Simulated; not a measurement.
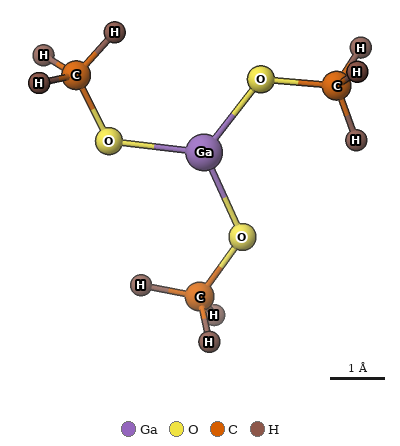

Figure 1. The input geometry (ball-and-stick view, seen at a tilt). Sticks mark near contacts. Bond lengths as drawn: C–H 1.11 Å, C–O 1.42 Å and Ga–O 1.79 Å.

**Run report: C₃H₉GaO₃, single-point calculation**

- system: C₃H₉GaO₃ (Ga(OMe)3)
- method: RKS PBE-QIDH (frozen core)/def2-TZVP

The geometry comes from this level: PBE-D4/def2-SVP.

## Input
```yaml
crystal:
  periodic: [false, false, false]
  atoms:
    - {symbol: Ga, position_ang: [0.000220, -0.000562, 0.000679]}
    - {symbol: O, position_ang: [1.419762, 0.417174, -1.008071]}
    - {symbol: C, position_ang: [2.599402, -0.370514, -1.009542]}
    - {symbol: H, position_ang: [2.554027, -1.251450, -0.330488]}
    - {symbol: H, position_ang: [3.471134, 0.249859, -0.700428]}
    - {symbol: H, position_ang: [2.804853, -0.746565, -2.037546]}
    - {symbol: O, position_ang: [-1.462800, 1.031444, -0.042441]}
    - {symbol: C, position_ang: [-1.540680, 2.190819, -0.856009]}
    - {symbol: H, position_ang: [-0.625803, 2.378556, -1.461793]}
    - {symbol: H, position_ang: [-1.716901, 3.089880, -0.222686]}
    - {symbol: H, position_ang: [-2.399822, 2.104106, -1.559318]}
    - {symbol: O, position_ang: [0.044336, -1.447409, 1.055205]}
    - {symbol: C, position_ang: [-1.058842, -1.820273, 1.865247]}
    - {symbol: H, position_ang: [-0.740503, -1.887186, 2.930262]}
    - {symbol: H, position_ang: [-1.432142, -2.825648, 1.564376]}
    - {symbol: H, position_ang: [-1.916241, -1.112242, 1.812573]}
basis:
  gaussian: {orbitals: def2-TZVP, initial_orbitals: start.molden}
hamiltonian: {xc: {name: PBE-QIDH}}
scf: {omitted_lower_state_checks: [starts]}
```

Machine: 4 threads of Arm Neoverse V2, 23 GiB of memory available, shared host.

Command:
```bash
dft run in.yaml --threads 4 --pin off --events-out ev --progress --plain --max-ram 8704MiB
```

## What the program printed
```
Functional definition: PBE-QIDH
  name "PBE-QIDH"
  cite "Brémond, Sancho-García, Pérez-Jiménez & Adamo, J. Chem. Phys. 141, 031101 (2014) doi:10.1063/1.4890314"
  cite "Perdew, Burke & Ernzerhof, Phys. Rev. Lett. 77, 3865 (1996) doi:10.1103/PhysRevLett.77.3865"
  parameter a = 3^(-1/3)
  parameter c = 1/3
  exchange = (1 - a)*pbe_x + a*exact_x
  correlation = (1 - c)*pbe_c + c*(mp2_os + mp2_ss)
these checks for a lower state are left out or cut short: starts
1988 factors; integrals over basis functions are off by at most 1.2e-3 eV
mean field evaluation 1: about -61738.3007 eV, gradient 2.3e1 eV
mean field evaluation 2: about -61738.8547 eV, gradient 6.7e-1 eV
mean field evaluation 4: about -61739.1308 eV, gradient 6.6e-3 eV
mean field evaluation 8: about -61739.1308 eV, gradient 2.6e-6 eV
mean field -61739.13081546 eV, -2268.8712091823 hartree, gradient 2.6e-6 eV, S^2 0.000000; 0 other end points of the search recorded, 0 dependent functions left out
15 core orbitals not correlated: weight in the atoms' cores, before any rotation towards them, 1.000 or more for the frozen orbitals, at most 0.000 for the correlated occupied ones
reference -61739.13083210 eV, -2268.8712097938 hartree; 26, 26 occupied and 247, 247 virtual orbitals, 1988 factors
second order -44.10557114 eV of doubles, -0.00000000 eV of singles
Total energy: -61753.83268915 eV, -2269.4114930749 hartree
Checks for a lower state left out: starts
```

## Summary

| quantity | value |
| --- | --- |
| outcome | converged |
| total energy | −61753.8327 eV |
| mean-field energy | −61739.1308 eV |
| SCF solution under orbital rotations | stable |
| wall time | 12 s (CPU time 43 s) |
| peak memory | 0.94 GiB |
